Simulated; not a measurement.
**Single-point calculation of Ir$_{12}$CO (part 1 of 2)**

- system: Ir$_{12}$CO (slab, 14 atoms in the cell)
- method: DFT PBE, scalar-relativistic, plane waves, PAW, no spin polarisation

The structure derives from an entry of the Crystallography Open Database. Figures and captions count atoms from 1; the log counts them from 0 in places.

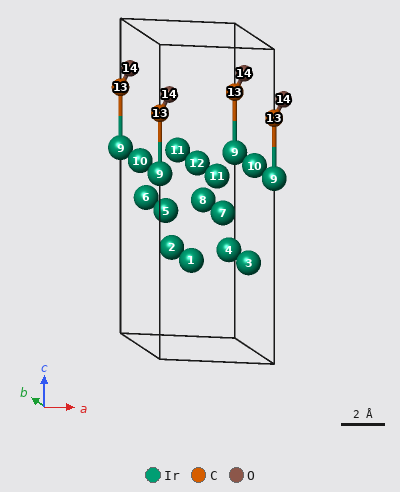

The structure (ball-and-stick view of the cell of the calculation, with the vacuum cut short, seen slightly off an axis; atoms are numbered from 1 in the order of the input).

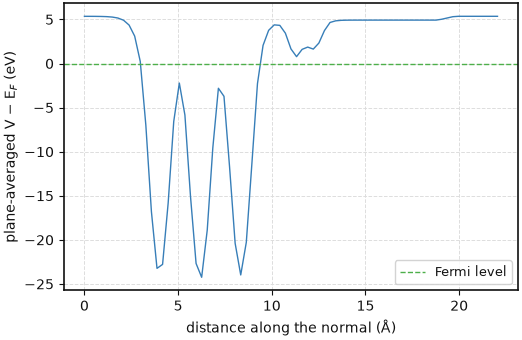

Plane average of the electrostatic potential energy of an electron across the cell, from the Fermi level. The vacuum level lies 4.92 eV above the Fermi level on the upper side and 5.35 eV on the lower.

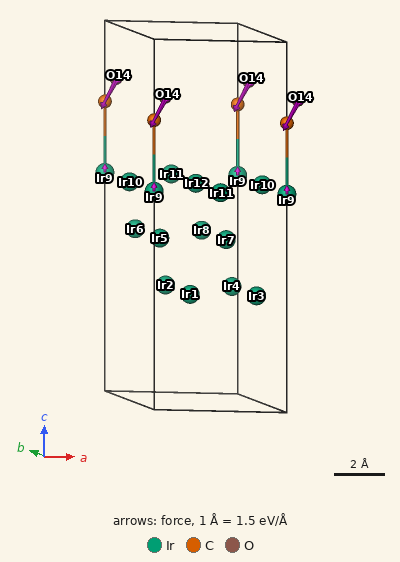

Forces on the atoms as pink arrows (ball-and-stick view of the cell of the calculation, with the vacuum cut short, seen slightly off an axis; atoms are numbered from 1 in the order of the input); the smallest are left out. The largest act on O14 (2.34 eV/Å); C13 (2.11 eV/Å). The geometry is not a stationary point of this energy.

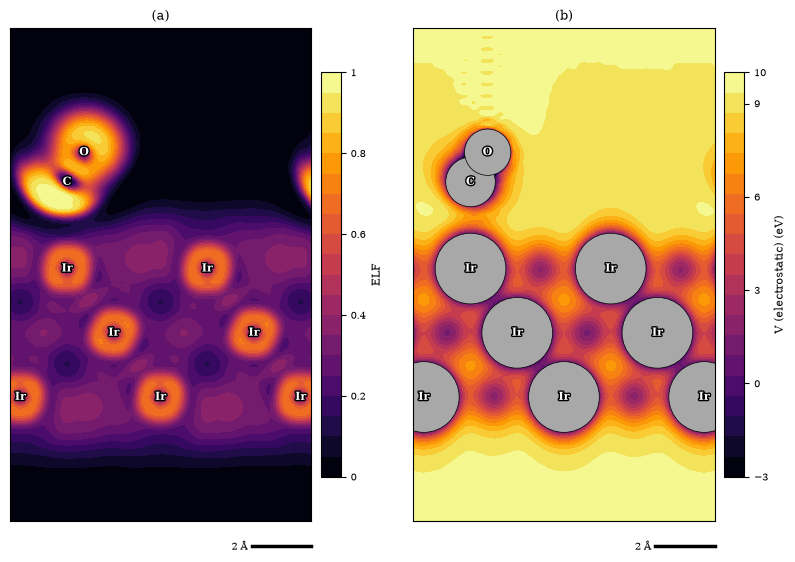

(a) electron localisation function; (b) electrostatic potential energy of an electron on the (110) plane of the calculation cell, a cut from vacuum to vacuum. Grey discs, where drawn, cover atomic cores. The section cuts through Ir, C and O sites. C–O (1.16 Å): the ELF peaks at about 0.85 between the atoms (inside overlapping PAW spheres, so only a guide) (a double or triple bond). The strong features right at Ir lie inside the PAW spheres (semicore, d or f shells) and say nothing about bonding. The fields are those of the smooth PAW valence density.

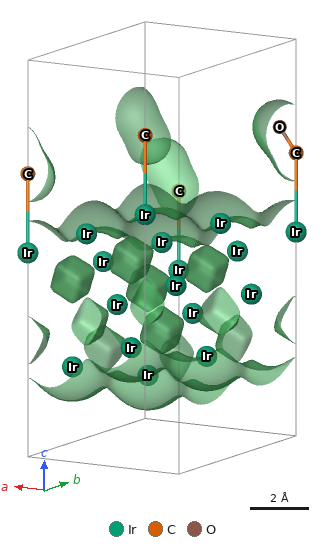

Isosurface of the valence pseudo-density at 0.3 e/Å³ (green), seen at an oblique angle. Sticks mark near contacts. At this value the density is joined into sheets; it holds about 95 % of the electrons treated as valence (semicore included). It is pinched off along the Ir–C (2.93 Å) contacts. On the grid the lowest density along these lines, outside the cores, is 3.6 e/Å³ (C–O, 1.16 Å) and 0.14 e/Å³ (Ir–C, 2.93 Å).

The input that produced these results follows, with the program's output.

### Input
```yaml
crystal:
  lattice:
    - [5.4739356551, 0.0, 0.0]
    - [-2.7369678276, 4.740567336, 0.0]
    - [0.0, 0.0, 22.3428625878]
  atoms:
    - { symbol: Ir, position: [0.3333333333, 0.1666666667, 0.1790280894] }
    - { symbol: Ir, position: [0.3333333333, 0.6666666667, 0.1790280894] }
    - { symbol: Ir, position: [0.8333333333, 0.1666666667, 0.1790280894] }
    - { symbol: Ir, position: [0.8333333333, 0.6666666667, 0.1790280894] }
    - { symbol: Ir, position: [0.1666666667, 0.3333333333, 0.2762161752] }
    - { symbol: Ir, position: [0.1666666667, 0.8333333333, 0.2762161752] }
    - { symbol: Ir, position: [0.6666666667, 0.3333333333, 0.2762161752] }
    - { symbol: Ir, position: [0.6666666667, 0.8333333333, 0.2762161752] }
    - { symbol: Ir, position: [0.0, 0.0, 0.3734016872] }
    - { symbol: Ir, position: [0.0, 0.5, 0.3734016872] }
    - { symbol: Ir, position: [0.5, 0.0, 0.3734016872] }
    - { symbol: Ir, position: [0.5, 0.5, 0.3734016872] }
    - { symbol: C, position: [0.0, 0.0, 0.5045397627] }
    - { symbol: O, position: [0.0611741126, -0.0611741126, 0.549502196] }
basis:
  ecutwfc: 420
kpoints:
  mp_grid: { grid: [6, 6, 1] }
hamiltonian:
  xc: pbe
scf:
  occupations: { method: gaussian, width: 0.1 }
output:
  forces: true
  eigenvalues: true
  write_density: true
  write_potential: true
  elf: true
  volumetric_format: npy
efield:
  axis: 3
  dipole_correction: true
  ramp_width: 0.04
```

Command:
```bash
dft run input.yaml --threads 4 --pin off --max-ram 12288MiB --backend cpu --events-out ev --progress --plain --runs-dir out
```

### What the program printed
```
Engine: dft, aarch64-unknown-linux-gnu
Pseudopotentials: kind: paw
Pseudopotential: Ir, paw, valence charge 17, recommended cutoff 420 eV (normal), Ir.paw
Pseudopotential: C, paw, valence charge 4, recommended cutoff 420 eV (normal), C.paw
Pseudopotential: O, paw, valence charge 6, recommended cutoff 420 eV (normal), O.paw
Functional definition: PBE
  parameter kappa = 0.804
  parameter beta = 0.06672455060314922
  exchange = pbe_x(kappa = kappa, mu = beta*pi^2/3)
  correlation = pbe_c(beta = beta)
Crystal: 14 atoms, lattice volume = 579.787 Å³
Basis set: ecut = 420 eV, 11277 PW (Γ), exchange–correlation on 80×80×300 points (8 copies of the dense FFT grid, shifted against one another)
Bands: 129, of which v1, the nominal top of the filled ones, is band 107 counted from 1 (106 counted from 0)
Symmetry: 2 space group operations
Space group: Cm (ITA 8), of the structure as read, at distance tolerance 8.3e-5 Å
k-points: 13 of 36 (time reversal used)
Non-local potential: Ir, projectors of the file, l = 0: 3, l = 1: 2, l = 2: 2, l = 3: 1
Non-local potential: C, projectors of the file, l = 0: 2, l = 1: 2, l = 2: 1
Non-local potential: O, projectors of the file, l = 0: 2, l = 1: 2, l = 2: 1
PAW form: soft (Blöchl's): semilocal exchange-correlation on the pseudo side does not see the compensation charge
PAW one-centre angular grid: Ir, 590 points (default); XC on 64 Gauss nodes
PAW one-centre angular grid: C, 110 points (default); XC on 64 Gauss nodes
PAW one-centre angular grid: O, 110 points (default); XC on 64 Gauss nodes
Initial density: superposition of atomic densities (neutral atoms: chi_scale 0, normalization atom), corrected by the library's trained network
Initial wavefunctions: pseudopotential atomic-orbital guess
Functional: x = pbe(κ = 0.804, μ = 0.2195149727645171), c = pbe(β = 0.06672455060314922)
```

Cost: a run of the PBE single point behind this (14 atoms in its input) took 30 s of wall time on 4 threads of Arm Neoverse V2, with a peak memory of 2 GiB. The host was shared with other jobs. The program was a development build.
